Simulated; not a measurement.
## CH$_{5}$InN$_{2}$: single-point calculation

CH$_{5}$InN$_{2}$, computed with RKS B2GP-PLYP/def2-TZVPD.

Some settings of this run were made unusual or wrong on purpose. The geometry comes from this level: PBE0-D4/def2-TZVP.

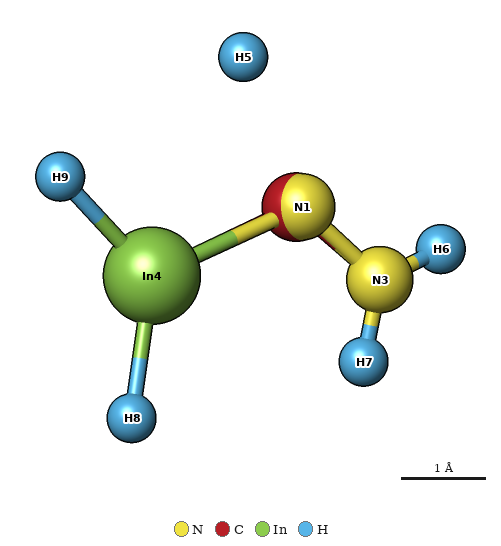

**Figure 1.** The structure (ball-and-stick view, seen at a tilt; atoms are numbered from 1 in the order of the input). Sticks mark near contacts. Bond lengths as drawn: C–In 2.19 Å, C–N 0.09 to 1.37 Å, H–In 1.72 to 1.73 Å, H–N 1.00 to 1.01 Å, In–N 2.21 Å and N–N 1.34 Å.

### What the run reported

| quantity | value |
| --- | --- |
| outcome | converged |
| total energy | −4958.6325 eV |
| mean-field energy | −4950.9346 eV |
| SCF solution under orbital rotations | stable |
| hardware | 2 threads of Arm Neoverse V1, 23 GiB of memory available, shared host |
| wall time | 3.8 s (CPU time 7.3 s) |
| peak memory | 0.39 GiB |

This input holds a deliberate fault: two atoms are placed far too close. The program still converged; that alone doesn't make its numbers results for the intended system.

### The input
```yaml
crystal:
  periodic: [false, false, false]
  atoms:
    - {symbol: N, position_ang: [0.173023, 0.510439, -0.266068]}
    - {symbol: C, position_ang: [0.123023, 0.460439, -0.316068]}
    - {symbol: N, position_ang: [1.449885, 0.273039, -0.586887]}
    - {symbol: In, position_ang: [-0.855692, -0.991097, 0.994776]}
    - {symbol: H, position_ang: [-1.428808, 1.553830, -0.476837]}
    - {symbol: H, position_ang: [1.858816, 0.873883, -1.289622]}
    - {symbol: H, position_ang: [1.857475, -0.636633, -0.476944]}
    - {symbol: H, position_ang: [-0.083627, -2.463886, 1.466756]}
    - {symbol: H, position_ang: [-2.454455, -0.558504, 1.474874]}
basis:
  gaussian: {orbitals: def2-TZVPD, fitting: {mean_field: def2-universal-jkfit}, final_grid: {core_spheres: 5, valence_spheres: 4, degree: 11}, point_charges: [{charge: -1.00, position_ang: [6.775, 0.808, 0.688]}]}
hamiltonian: {xc: {name: B2GP-PLYP}}
scf: {lower_state_search: full}
```

Launched with:
```bash
dft run in.yaml --threads 2 --pin off --events-out ev --progress --plain --max-ram 4352MiB
```

### The program's output
```
Functional definition: B2GP-PLYP
  name "B2GP-PLYP"
  cite "Karton, Tarnopolsky, Lamère, Schatz & Martin, J. Phys. Chem. A 112, 12868 (2008) doi:10.1021/jp801805p"
  cite "Becke, Phys. Rev. A 38, 3098 (1988) doi:10.1103/PhysRevA.38.3098"
  cite "Lee, Yang & Parr, Phys. Rev. B 37, 785 (1988) doi:10.1103/PhysRevB.37.785"
  parameter a = 0.65
  parameter c = 0.36
  exchange = (1 - a)*b88_x + a*exact_x
  correlation = (1 - c)*lyp_c + c*(mp2_os + mp2_ss)
537 factors; integrals over basis functions are off by at most 8.8e-1 eV
mean field evaluation 1: about -4921.7215 eV, gradient 1.6e2 eV
mean field evaluation 2: about -4921.2005 eV, gradient 1.6e2 eV
mean field evaluation 4: about -4949.1018 eV, gradient 3.1e1 eV
mean field evaluation 8: about -4950.9291 eV, gradient 3.9e-1 eV
mean field evaluation 16: about -4950.9344 eV, gradient 2.5e-5 eV
mean field -4950.93441382 eV, -181.9434838439 hartree, gradient 7.5e-6 eV, S^2 0.000000; 0 other end points of the search recorded, 0 dependent functions left out
7 core orbitals not correlated: weight in the atoms' cores, before any rotation towards them, 0.752 or more for the frozen orbitals, at most 0.092 for the correlated occupied ones
reference -4950.93455170 eV, -181.9434889110 hartree; 16, 16 occupied and 189, 189 virtual orbitals, 537 factors
second order -21.38331810 eV of doubles, -0.00000000 eV of singles
Total energy: -4958.63254622 eV, -182.2263849916 hartree
```
